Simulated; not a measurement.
Given this structure:

```xyz
6
Lattice="3.3229 0.0000 0.0000 -1.6614 2.8777 0.0000 0.0000 0.0000 12.9700" Properties=species:S:1:pos:R:3 pbc="T T T"
W     0.0000    1.9185    3.2425
W     1.6614    0.9592    9.7275
Se    0.0000    1.9185    8.0544
Se    1.6614    0.9592    1.5694
Se    0.0000    1.9185   11.4006
Se    1.6614    0.9592    4.9156
```

> Characterise the structure given above.

Formula: WSe₂. Symmetry: P6_3/mmc (No. 194), primitive hexagonal lattice. In terms of structure types, this is 2H molybdenite (MoS₂) type. It has 6 atoms to the cell (2 W, 4 Se). W sits among six Se in a trigonal prismatic arrangement at 2.55 Å. Se is coordinated by three W in a trigonal pyramidal arrangement at 2.55 Å. Not all metal-metal contacts are counted. The bonds build WSe2 layers parallel to (001).

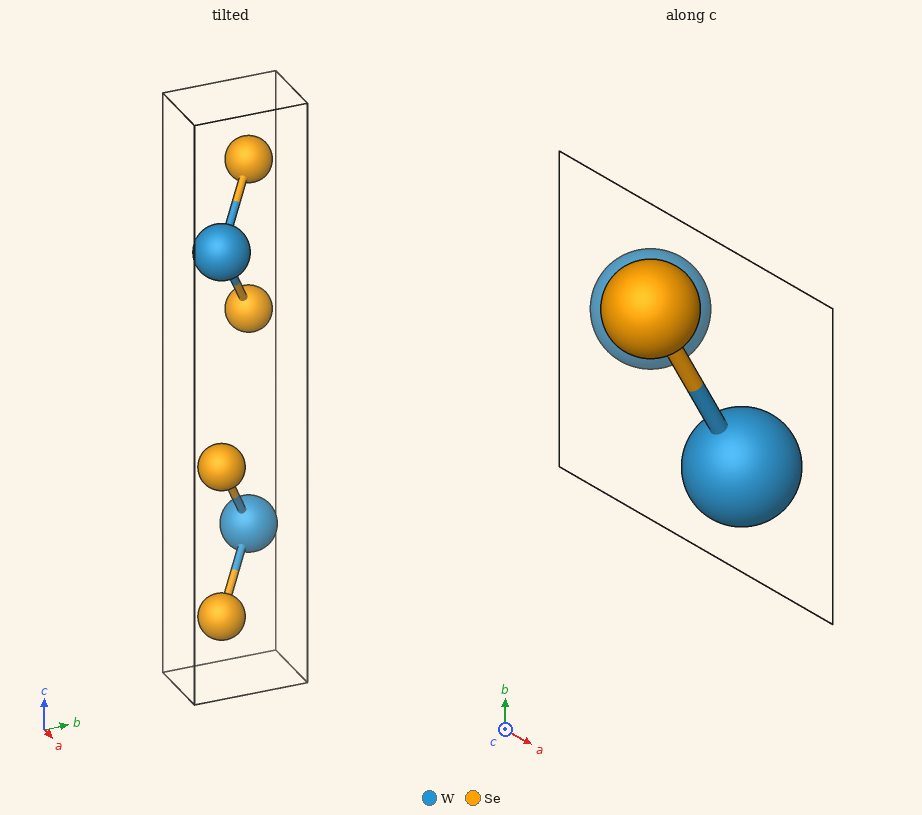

Ball-and-stick model, viewed slightly off an axis and along the c axis. Lines trace the edges of the conventional unit cell.

The starting point was a structure as deposited in the Crystallography Open Database. The cell was then strained or its atoms displaced on purpose. It went into a calculation with the program.

The run behind this (6 atoms in its input) took 6.6 s of wall time on 2 threads of AMD EPYC 7R43 (Zen 3), with a peak memory of 0.6 GiB. Launch command: `dft run input.yaml --threads 2 --pin off --max-ram 6144MiB --backend cpu --events-out ev --progress --plain --runs-dir out`. The host was shared with other jobs. The program was a development build.
